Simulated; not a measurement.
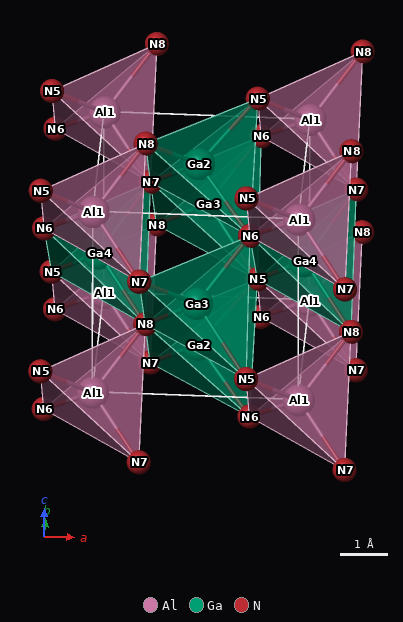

Figure 1. The structure (polyhedral view of the cell of the calculation, seen at an oblique angle; polyhedra are completed across the faces of the cell; atoms are numbered from 1 in the order of the input). An atom can appear more than once, as a periodic image.

## Two runs on AlGa3N4

System: AlGa3N4 (P1, 8 atoms in the cell).
Method of run A: DFT r2SCAN, scalar-relativistic, plane waves, PAW, no spin polarisation.

The structure derives from a Materials Project entry. Text and figures count atoms from 1; the logs count them from 0 in places.

Input file, run A:
```yaml
crystal:
  lattice:
    - [4.434249778, -0.0519169376, 0.0045442837]
    - [-0.0519169376, 4.5111749948, -0.0166295763]
    - [0.0045442837, -0.0166295763, 4.4298587783]
  atoms:
    - { symbol: Al, position: [0.0038207763, -0.0013997313, -0.0041085284] }
    - { symbol: Ga, position: [0.48886166, 0.4989595125, 0.0060425028] }
    - { symbol: Ga, position: [0.5074730955, 0.0082704162, 0.5042410255] }
    - { symbol: Ga, position: [0.0048311548, 0.5004734729, 0.4895387589] }
    - { symbol: "N", position: [0.7606366862, 0.7511574796, 0.2402819143] }
    - { symbol: "N", position: [0.7508050462, 0.2495391223, 0.7565495483] }
    - { symbol: "N", position: [0.2396195967, 0.7600936184, 0.7519583633] }
    - { symbol: "N", position: [0.2439519843, 0.2329061093, 0.2554964154] }
basis:
  ecutwfc: 500
kpoints:
  mp_grid: { grid: [6, 6, 6] }
hamiltonian:
  xc: r2scan
scf:
  occupations: { method: gaussian, width: 0.05 }
output:
  forces: true
  stress: true
  eigenvalues: true
```

Launched with:
```bash
dft run input.yaml --threads 2 --pin off --max-ram 5120MiB --backend cpu --events-out ev --progress --plain --runs-dir out
```

Hardware: 2 threads of Arm Neoverse V2, 24 GiB of memory available, shared host.

Output, shortened to warnings, some set-up lines, iterations and results (run A):
```
Basis set: ecut = 500 eV, 2239 PW (Γ), exchange–correlation on 144×144×144 points (64 copies of the dense FFT grid, shifted against one another)
Symmetry: 1 space group operations
k-points: 112 of 216 (time reversal used)
Initial density: superposition of atomic densities (neutral atoms: chi_scale 0, normalization atom), corrected by the library's trained network
[...]
SCF iter   1: F=—  HF=-13457.215190 eV  |F-HF|=—  |Δ(HF+E_count)|=         —  Δρ=1.12e-2  dr2=5.25e-2  dr2_τ=4.46e-1  ethr=1.77e-3  ⟨swp⟩=6.6  Hψ=17840  notcnv=0
SCF iter   2: F=—  HF=-13457.382181 eV  |F-HF|=—  |Δ(HF+E_count)|=   1.67e-1  Δρ=5.57e-3  dr2=1.93e-2  dr2_τ=4.70e-4  ethr=8.47e-5  ⟨swp⟩=2.1  Hψ=9271  notcnv=0  defer=369
SCF iter   3: F=—  HF=-13457.380530 eV  |F-HF|=—  |Δ(HF+E_count)|=   1.65e-3  Δρ=3.41e-3  dr2=4.91e-3  dr2_τ=2.17e-4  ethr=3.11e-5  ⟨swp⟩=2.9  Hψ=7848  notcnv=0  defer=257
SCF iter   4: F=—  HF=-13457.380322 eV  |F-HF|=—  |Δ(HF+E_count)|=   2.08e-4  Δρ=3.19e-4  dr2=6.78e-5  dr2_τ=2.94e-5  ethr=7.91e-6  ⟨swp⟩=2.2  Hψ=7480  notcnv=0  defer=257
SCF iter   5: F=—  HF=-13457.380351 eV  |F-HF|=—  |Δ(HF+E_count)|=   2.89e-5  Δρ=1.44e-4  dr2=1.02e-5  dr2_τ=1.20e-6  ethr=1.09e-7  ⟨swp⟩=2.0  Hψ=7180  notcnv=0  defer=257
SCF iter   6: F=—  HF=-13457.380358 eV  |F-HF|=—  |Δ(HF+E_count)|=   6.84e-6  Δρ=4.56e-5  dr2=2.12e-6  dr2_τ=2.04e-7  ethr=1.65e-8  ⟨swp⟩=3.0  Hψ=7471  notcnv=0  defer=257
SCF iter   7: F=—  HF=-13457.380358 eV  |F-HF|=—  |Δ(HF+E_count)|=   3.45e-7  Δρ=1.33e-5  dr2=1.59e-7  dr2_τ=2.21e-8  ethr=3.43e-9  ⟨swp⟩=2.0  Hψ=6333  notcnv=0  defer=257
SCF iter   8: F=-13457.380358 eV  HF=-13457.380358 eV  |F-HF|=2.04e-8  |Δ(HF+E_count)|=   1.72e-8  Δρ=6.39e-6  dr2=3.77e-8  dr2_τ=1.96e-9  ethr=1.61e-10  ⟨swp⟩=8.7  Hψ=17875  …
SCF 1 converged in 8 iterations: F = -13457.380358 eV  dr2 = 3.77e-8
SCF converged after 8 iterations
Free energy (F): -13457.380358 eV
Harris-Foulkes:  -13457.380358 eV  (|F-HF|=2.04e-8)
Internal energy: -13457.380358 eV  (E = F + TS)
E sigma→0 (E₀):  -13457.380358 eV
Fermi energy:    10.303490 eV
--- Per-component energies (eV) ---
  E_band       = -42.565407
  E_kinetic    = 902.632343
  E_local      = -6501.771287  (includes V_loc(G=0)·N_el)
  E_nonlocal   = 1483.589105
  E_hartree    = 2986.671052
  E_xc         = -464.470465
  E_vxc        = -550.486026  (∫ρ·V_xc dr)
  E_paw        = -7014.059991  (= ΣΔE_a)
  E_vpaw       = -1379.842298  (= ΣTr[D̂ρ^β])
  E_aug_tail   = -0.000060  (compensation charges beyond the density's cutoff)
  E_vtau       = 29.965680  (kinetic-family band-sum trace: ∫τ·v_τ [+ j·A + Jᵃ·Aᵃ] dr)
  E_ewald      = -4847.833478
  E_core_change = -2.137576  (= ΣΔE_core)
  E_smearing   = -0.000000  (= −TS)
  E_closure    = -0.000000  (closes the sum)
  Σ components = -13457.380358   (vs F -13457.380358, Δ=0.00e0)
--- Forces (eV/Å), atoms counted from 1 ---
  atom   1  Al    -0.69363019     0.16646909    -0.03136912
  atom   2  Ga     0.40577870     0.19400142    -0.51764439
  atom   3  Ga    -0.06283788    -1.02975749    -0.32970366
  atom   4  Ga    -0.55340398     0.04796343     0.66154379
  atom   5  N     -0.51307576     0.28930174     0.28104184
  atom   6  N      0.69285049     0.20959019     0.48104073
  atom   7  N      0.62376990    -0.48932828     0.13275403
  atom   8  N      0.10052203     0.61175896    -0.67765407
  max |Σ_I F_I| component: 2.67e-5 eV/Å
--- Stress (GPa, compression-positive) ---
        2.091316       4.178052       0.438649
        4.178074      -0.399941       2.419608
        0.438660       2.419713       2.330988
  P = ⅓ Tr σ = 1.3408 GPa (13.408 kbar)
```

The input of run B differs as follows (lines with − go, lines with + come):
```diff
-    - [4.434249778, -0.0519169376, 0.0045442837]
-    - [-0.0519169376, 4.5111749948, -0.0166295763]
-    - [0.0045442837, -0.0166295763, 4.4298587783]
+    - [4.7877843874, 0.0149867097, 0.0860803799]
+    - [0.0149867097, 4.2554526379, 0.1090007638]
+    - [0.0860803799, 0.1090007638, 4.2207483169]
-    - { symbol: Al, position: [0.0038207763, -0.0013997313, -0.0041085284] }
-    - { symbol: Ga, position: [0.48886166, 0.4989595125, 0.0060425028] }
-    - { symbol: Ga, position: [0.5074730955, 0.0082704162, 0.5042410255] }
-    - { symbol: Ga, position: [0.0048311548, 0.5004734729, 0.4895387589] }
-    - { symbol: "N", position: [0.7606366862, 0.7511574796, 0.2402819143] }
-    - { symbol: "N", position: [0.7508050462, 0.2495391223, 0.7565495483] }
-    - { symbol: "N", position: [0.2396195967, 0.7600936184, 0.7519583633] }
-    - { symbol: "N", position: [0.2439519843, 0.2329061093, 0.2554964154] }
+    - { symbol: Al, position: [-0.0116839205, 0.0087202205, -0.0036374042] }
+    - { symbol: Ga, position: [0.5177925106, 0.4744865898, -0.0224303491] }
+    - { symbol: Ga, position: [0.4980890763, 0.0031260113, 0.5035272085] }
+    - { symbol: Ga, position: [0.0039507442, 0.4870229353, 0.5208558038] }
+    - { symbol: "N", position: [0.7508943099, 0.7205095079, 0.2307207421] }
+    - { symbol: "N", position: [0.7490118809, 0.268220731, 0.7319504461] }
+    - { symbol: "N", position: [0.2604914594, 0.7538740907, 0.7708944735] }
+    - { symbol: "N", position: [0.2314539393, 0.2840399134, 0.2681190793] }
```

Predict how the results change.

With the same functional and potentials, run B lies 291.9 meV per atom higher. The gap on the mesh goes from 2.71 to 2.10 eV. The pressure goes from 1.34 to 12.77 GPa. The largest force goes from 1.083 to 5.409 eV/Å. The volume per atom goes from 11.08 to 10.74 Å³. The number of SCF iterations is the same. The plane waves at Γ go from 2239 to 2181.

Output, shortened to warnings, some set-up lines, iterations and results (run B):
```
Basis set: ecut = 500 eV, 2181 PW (Γ), exchange–correlation on 144×128×128 points (64 copies of the dense FFT grid, shifted against one another)
Symmetry: 1 space group operations
k-points: 112 of 216 (time reversal used)
Initial density: superposition of atomic densities (neutral atoms: chi_scale 0, normalization atom), corrected by the library's trained network
[...]
SCF iter   1: F=—  HF=-13454.869737 eV  |F-HF|=—  |Δ(HF+E_count)|=         —  Δρ=1.16e-2  dr2=6.34e-2  dr2_τ=5.04e-1  ethr=1.77e-3  ⟨swp⟩=6.7  Hψ=18945  notcnv=0  defer=19
SCF iter   2: F=—  HF=-13455.047730 eV  |F-HF|=—  |Δ(HF+E_count)|=   1.78e-1  Δρ=5.89e-3  dr2=2.21e-2  dr2_τ=4.86e-4  ethr=1.02e-4  ⟨swp⟩=2.0  Hψ=9347  notcnv=0  defer=287
SCF iter   3: F=—  HF=-13455.045609 eV  |F-HF|=—  |Δ(HF+E_count)|=   2.12e-3  Δρ=3.52e-3  dr2=5.32e-3  dr2_τ=2.50e-4  ethr=3.56e-5  ⟨swp⟩=2.9  Hψ=7859  notcnv=0  defer=175
SCF iter   4: F=—  HF=-13455.045338 eV  |F-HF|=—  |Δ(HF+E_count)|=   2.71e-4  Δρ=3.97e-4  dr2=1.24e-4  dr2_τ=4.19e-5  ethr=8.58e-6  ⟨swp⟩=2.2  Hψ=7579  notcnv=0  defer=175
SCF iter   5: F=—  HF=-13455.045371 eV  |F-HF|=—  |Δ(HF+E_count)|=   3.22e-5  Δρ=1.84e-4  dr2=1.74e-5  dr2_τ=2.73e-6  ethr=2.00e-7  ⟨swp⟩=2.0  Hψ=7342  notcnv=0  defer=175
SCF iter   6: F=—  HF=-13455.045378 eV  |F-HF|=—  |Δ(HF+E_count)|=   7.15e-6  Δρ=8.48e-5  dr2=6.33e-6  dr2_τ=1.02e-6  ethr=2.81e-8  ⟨swp⟩=2.0  Hψ=7553  notcnv=0  defer=175
SCF iter   7: F=—  HF=-13455.045377 eV  |F-HF|=—  |Δ(HF+E_count)|=   9.10e-7  Δρ=1.58e-5  dr2=2.24e-7  dr2_τ=1.75e-8  ethr=1.02e-8  ⟨swp⟩=2.0  Hψ=7551  notcnv=0  defer=175
SCF iter   8: F=-13455.045377 eV  HF=-13455.045377 eV  |F-HF|=3.66e-8  |Δ(HF+E_count)|=   4.98e-8  Δρ=7.36e-6  dr2=4.29e-8  dr2_τ=3.84e-9  ethr=1.61e-10  ⟨swp⟩=8.5  Hψ=18152  …
SCF 1 converged in 8 iterations: F = -13455.045377 eV  dr2 = 4.29e-8
SCF converged after 8 iterations
Free energy (F): -13455.045377 eV
Harris-Foulkes:  -13455.045377 eV  (|F-HF|=3.66e-8)
Internal energy: -13455.045377 eV  (E = F + TS)
E sigma→0 (E₀):  -13455.045377 eV
Fermi energy:    11.000775 eV
--- Per-component energies (eV) ---
  E_band       = -16.665862
  E_kinetic    = 908.739730
  E_local      = -6549.934651  (includes V_loc(G=0)·N_el)
  E_nonlocal   = 1483.763796
  E_hartree    = 3019.997361
  E_xc         = -466.886645
  E_vxc        = -553.910048  (∫ρ·V_xc dr)
  E_paw        = -7011.854660  (= ΣΔE_a)
  E_vpaw       = -1375.462528  (= ΣTr[D̂ρ^β])
  E_aug_tail   = -0.000045  (compensation charges beyond the density's cutoff)
  E_vtau       = 30.138726  (kinetic-family band-sum trace: ∫τ·v_τ [+ j·A + Jᵃ·Aᵃ] dr)
  E_ewald      = -4836.732688
  E_core_change = -2.137576  (= ΣΔE_core)
  E_smearing   = -0.000000  (= −TS)
  E_closure    = -0.000000  (closes the sum)
  Σ components = -13455.045377   (vs F -13455.045377, Δ=0.00e0)
--- Forces (eV/Å), atoms counted from 1 ---
  atom   1  Al     1.08126483    -0.87517026     1.00119103
  atom   2  Ga    -2.76360140     2.54462577     3.04727418
  atom   3  Ga     0.08746487    -0.51773449    -1.64150520
  atom   4  Ga     1.13628439     4.68414478    -1.17026941
  atom   5  N      0.19877976     2.51460250     0.65428335
  atom   6  N     -0.16664136    -4.98544827     1.21001509
  atom   7  N     -1.70264352     0.64425477    -0.15919122
  atom   8  N      2.12906954    -4.00924841    -2.94175312
  max |Σ_I F_I| component: 4.47e-5 eV/Å
--- Stress (GPa, compression-positive) ---
        1.421172      -1.693204     -16.094303
       -1.693213      16.673024      -8.171057
      -16.094289      -8.171048      20.225282
  P = ⅓ Tr σ = 12.7732 GPa (127.732 kbar)
```

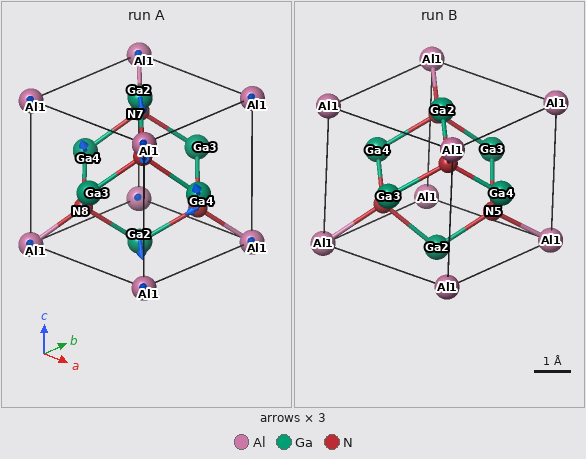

Figure 2. The two input geometries at one scale (ball-and-stick view of the cell of the calculation, seen at an oblique angle). The blue arrows on the first give the shifts of the atoms relative to the cell, with their mean removed, magnified 3 times. The atom that moves furthest relative to the cell is an N atom (0.23 Å). Largest moves by element: N 0.23 Å, Ga 0.21 Å, Al 0.09 Å. (The mean shift of all atoms is removed.) The drawn cell changes as follows: a 4.435 → 4.789 Å (+8.0 %), b 4.512 → 4.257 Å (−5.6 %), c 4.430 → 4.223 Å (−4.7 %), α 90.4° → 87.0°, β 89.9° → 87.8°, γ 91.3° → 89.6°; the volume changes by −3.0 %. Among the contacts that change: Ga–N 1.976 → 1.732 Å, Al–N 1.873 → 2.075 Å, Ga–N 1.922 → 1.751 Å, Ga–N 1.933 → 2.039 Å.

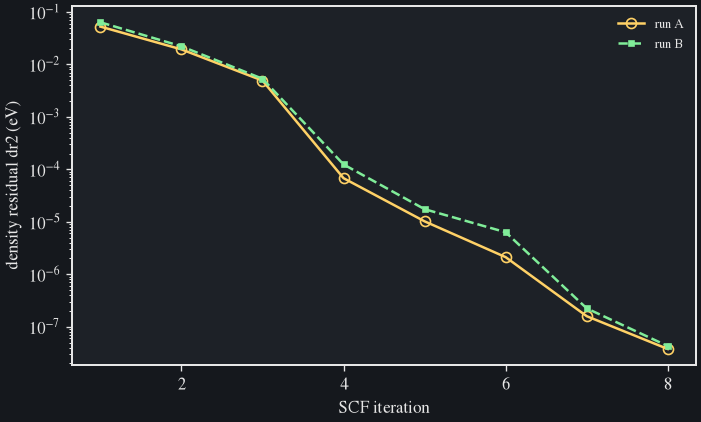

Figure 3. Convergence of the two runs: density residual dr2 against the SCF iteration. Run A takes 8 iterations in all, and run B takes 8.

The two runs side by side:

| quantity | run A | run B |
| --- | --- | --- |
| outcome | converged | converged |
| free energy per atom (eV) | −1682.1725 | −1681.8807 |
| gap on the mesh (eV) | 2.71 | 2.10 |
| pressure (GPa) | 1.34 | 12.77 |
| volume per atom (Å³) | 11.08 | 10.74 |
| largest force (eV/Å) | 1.083 | 5.409 |
| SCF iterations | 8 | 8 |
| irreducible k-points | 112 | 112 |
| plane waves at Γ | 2239 | 2181 |
| wall time (shared host) | 40 s | 35 s |
